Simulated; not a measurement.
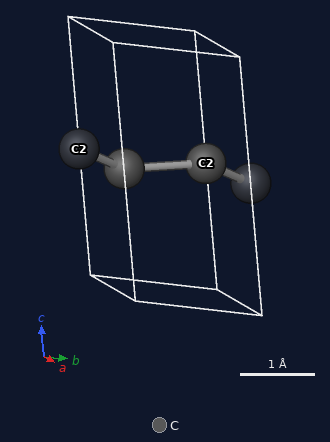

*The structure as given in the input (ball-and-stick view of the cell of the calculation, set on other vectors, seen slightly off an axis; neighbours outside the cell are drawn fainter; atoms are numbered from 1 in the order of the input).*

Near neighbours in the crystal (not all of them lie inside the picture): C has 2 C at 1.18 to 1.35 Å.

## Run report: C, single-point calculation

C (P-1, 2 atoms in the cell), computed with DFT LDA, scalar-relativistic, plane waves, PAW, no spin polarisation.

The structure derives from an entry of the Crystallography Open Database. It belongs to a series of runs on one base structure; here: all atoms moved at random, sigma 0.4 A a component, cell strained at random, sigma 0.01. Figures and captions count atoms from 1; the log counts them from 0 in places.

What the program printed:
```
basis.fft_grid_basis auto: the FFT boxes are laid along the combinations [[1, 0, -1], [0, 1, -1], [0, 1, 0]] of the cell's own vectors, 2.461, 2.434 and 3.580 Å long. The dense box has 18×18×24 points. Along the cell's own vectors, as sized, it would have 24×24×24, 1.78 times as many. basis.fft_grid_basis: typed keeps the cell's own vectors: state it where this run's energies or levels are differenced outside the engine with another run's, or held beside a run that keeps those vectors.
Engine: dft, x86_64-unknown-linux-gnu
Pseudopotentials: kind: paw
Pseudopotential: C, paw, valence charge 4, recommended cutoff 420 eV (normal), C.paw
Functional definition: SPW92
  exchange = slater_x
  correlation = pw_c
Crystal: 2 atoms, lattice volume = 17.143 Å³
Basis set: ecut = 420 eV, 317 PW (Γ), FFT grids on a1−a3, a2−a3, a2
Bands: 8, of which v1, the nominal top of the filled ones, is band 4 counted from 1 (3 counted from 0)
Symmetry: 2 space group operations
Space group: P-1 (ITA 2), of the structure as read, at distance tolerance 2.6e-5 Å
k-points: 868 of 1728
Non-local potential: C, projectors of the file, l = 0: 2, l = 1: 2, l = 2: 1
PAW form: soft (Blöchl's): semilocal exchange-correlation on the pseudo side does not see the compensation charge
PAW frozen core: C, regenerated for the run's functional, and the local potential with it (the file was generated under x = pbe(κ = 0.804, μ = 0.2195149727645171), c = pbe(β = 0.06672455060314922))
PAW one-centre angular grid: C, 110 points (default); XC on 64 Gauss nodes
Initial density: superposition of atomic densities (neutral atoms: chi_scale 0, normalization atom), corrected by the library's trained network
Initial wavefunctions: pseudopotential atomic-orbital guess
Functional: x = slater, c = lda
SCF iter   1: F=—  HF=-482.307320 eV  |F-HF|=—  |Δ(HF+E_count)|=         —  Δρ=1.36e-2  dr2=1.80e-2  ethr=1.77e-3  ⟨swp⟩=4.8  Hψ=46512  notcnv=0
preconditioner: auto → none  [metal: Δε(μ)=0.002 eV  Ē_g=17.632 eV  σ=0.050 eV  W_gap=0.02  n_scr=2 (ndim 8)  ℏωp=25.4 eV  f_vac=0.000  D(μ)=0.38/eV (n_scr^D=2)  sad-step TF]
SCF iter   2: F=—  HF=-482.302951 eV  |F-HF|=—  |Δ(HF+E_count)|=   4.37e-3  Δρ=7.69e-3  dr2=6.52e-3  ethr=2.25e-4  ⟨swp⟩=1.0  Hψ=13901  notcnv=0
SCF iter   3: F=—  HF=-482.300526 eV  |F-HF|=—  |Δ(HF+E_count)|=   2.43e-3  Δρ=4.53e-4  dr2=3.07e-5  ethr=8.15e-5  ⟨swp⟩=3.0  Hψ=12229  notcnv=0
SCF iter   4: F=—  HF=-482.300523 eV  |F-HF|=—  |Δ(HF+E_count)|=   2.19e-6  Δρ=6.58e-5  dr2=3.98e-7  ethr=3.84e-7  ⟨swp⟩=2.6  Hψ=9949  notcnv=0
iter 5 did not close the SCF: its close was put off for the readings that it lacked (scf_convergence_deferred on its scf_iter line)
SCF iter   5: F=-482.300523 eV  HF=-482.300523 eV  |F-HF|=3.46e-10  |Δ(HF+E_count)|=   3.52e-8  Δρ=1.02e-5  dr2=6.78e-9  ethr=4.98e-9  ⟨swp⟩=2.3  Hψ=10030  notcnv=0
SCF iter   6: F=-482.300523 eV  HF=-482.300523 eV  |F-HF|=6.23e-11  |Δ(HF+E_count)|=  5.84e-10  Δρ=8.98e-7  dr2=8.89e-11  ethr=8.47e-11  ⟨swp⟩=2.5  Hψ=24139  notcnv=0
SCF 1 converged in 6 iterations: F = -482.300523 eV  dr2 = 8.89e-11
  greatest PAW one-centre occupation: 0.718 electrons in one spin orbital (limit 2), on the C atom at site 1 (counted from 0), in its partial waves of l = 0
```

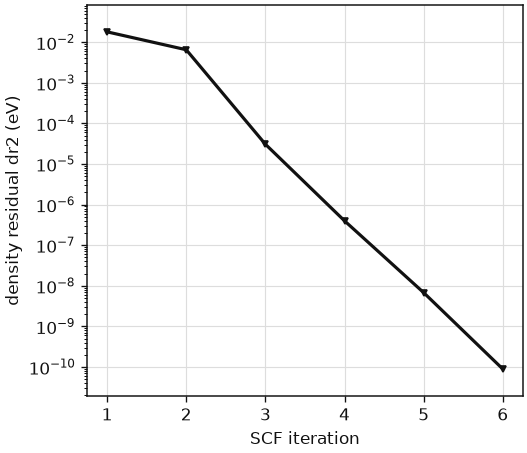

*Convergence of the self-consistent field: density residual dr2 against the SCF iteration.*

The residual falls at every step.

```
SCF converged after 6 iterations
Free energy (F): -482.300523 eV
Harris-Foulkes:  -482.300523 eV  (|F-HF|=6.23e-11)
Internal energy: -482.300061 eV  (E = F + TS)
E sigma→0 (E₀):  -482.300292 eV
Entropy (-TS):   -0.000463 eV (-0.231 meV/atom)
Fermi energy:    7.376938 eV
--- Per-component energies (eV) ---
  E_band       = -18.063476
  E_kinetic    = 186.603198
  E_local      = -309.642291  (includes V_loc(G=0)·N_el)
  E_nonlocal   = 60.734556
  E_hartree    = 89.724228
  E_xc         = -95.812055
  E_vxc        = -119.093872  (∫ρ·V_xc dr)
  E_paw        = -184.505908  (= ΣΔE_a)
  E_vpaw       = -16.113642  (= ΣTr[D̂ρ^β])
  E_aug_tail   = 0.000021  (compensation charges beyond the density's cutoff)
  E_ewald      = -229.527475
  E_core_change = 0.125665  (= ΣΔE_core)
  E_smearing   = -0.000463  (= −TS)
  E_closure    = 0.000000  (closes the sum)
  Σ components = -482.300523   (vs F -482.300523, Δ=0.00e0)
--- Forces (eV/Å), atoms counted from 1 ---
  atom   1  C      0.22194345    11.46077060     0.15113698
  atom   2  C     -0.22194345   -11.46077060    -0.15113698
  max |Σ_I F_I| component: 0.00e0 eV/Å
--- Stress (GPa, compression-positive) ---
       49.224317      14.163824      -0.968583
       14.163824     103.767215     -25.097302
       -0.968583     -25.097302      -2.343834
  P = ⅓ Tr σ = 50.2159 GPa (502.159 kbar)
--- Band table (eV; the first three rows and the last of 868) ---
  k-point 0: bands = ["-12.7382", "-1.3065", "0.1983", "7.9024", "9.8565", "13.0801", "19.2769", "19.9512"]
  k-point 1: bands = ["-12.5808", "-1.5388", "0.4004", "7.5925", "10.0563", "12.7157", "18.8681", "19.7508"]
  k-point 2: bands = ["-12.1128", "-2.1710", "0.9495", "6.7599", "10.5566", "11.9316", "17.1641", "20.1966"]
  k-point 867: bands = ["-12.3776", "-2.0550", "-1.3100", "7.8762", "12.8459", "16.8825", "17.3561", "19.6675"]
```

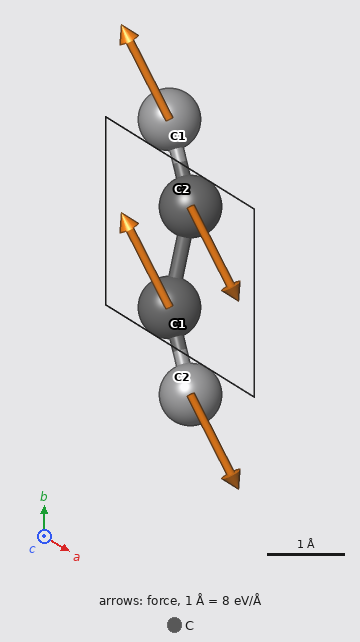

*Forces on the atoms as orange arrows (ball-and-stick view of the cell of the calculation, set on other vectors, along the c axis; neighbours outside the cell are drawn fainter; atoms are numbered from 1 in the order of the input).*

The largest act on C1, C2 (11.46 eV/Å). The geometry is not a stationary point of this energy.

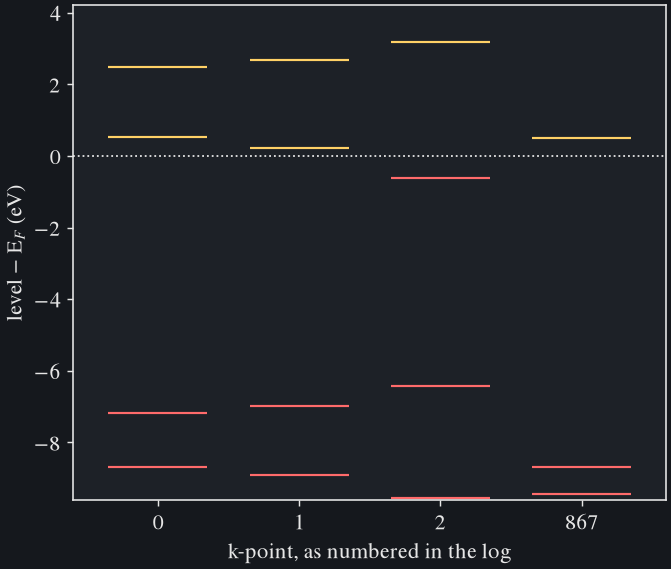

*Kohn–Sham levels near the Fermi level (dotted) at the few k-points that the log prints; levels within 0.02 eV of each other stand side by side.*

The system is metallic on the full mesh.

The run was set up as follows.

Input file:
```yaml
crystal:
  lattice:
    - [1.2340257742, 0.7073000252, 3.2902288568]
    - [-1.2280929087, 0.691979821, 3.2913057702]
    - [-0.0103012533, -1.4155018856, 3.2942306576]
  atoms:
    - { symbol: C, position: [0.1969607982, 0.0366801627, 0.2321789326] }
    - { symbol: C, position: [0.8030392018, 0.9633198373, 0.7678210674] }
basis:
  ecutwfc: 420
kpoints:
  mp_grid: { grid: [12, 12, 12] }
hamiltonian:
  xc: lda
scf:
  occupations: { method: gaussian, width: 0.05 }
output:
  forces: true
  stress: true
  eigenvalues: true
```

Launched with:
```bash
dft run input.yaml --threads 2 --pin off --max-ram 5120MiB --backend cpu --events-out ev --progress --plain --runs-dir out
```

Results in brief:

| quantity | value |
| --- | --- |
| outcome | converged |
| space group (tolerance 0.01 Å) | P-1 (2) |
| electrons treated | 8 |
| free energy | −482.3005 eV |
| Fermi energy | 7.377 eV |
| gap on the k-point mesh | none (metallic) |
| pressure | 50.22 GPa |
| largest force (length of the vector) | 11.464 eV/Å |
| hardware | 2 threads of Intel Xeon @ 2.50GHz (Skylake/Cascade Lake), 192 GiB of memory available, shared host |
| wall time | 7.4 s (CPU time 13 s) |
| peak memory | 0.45 GiB |
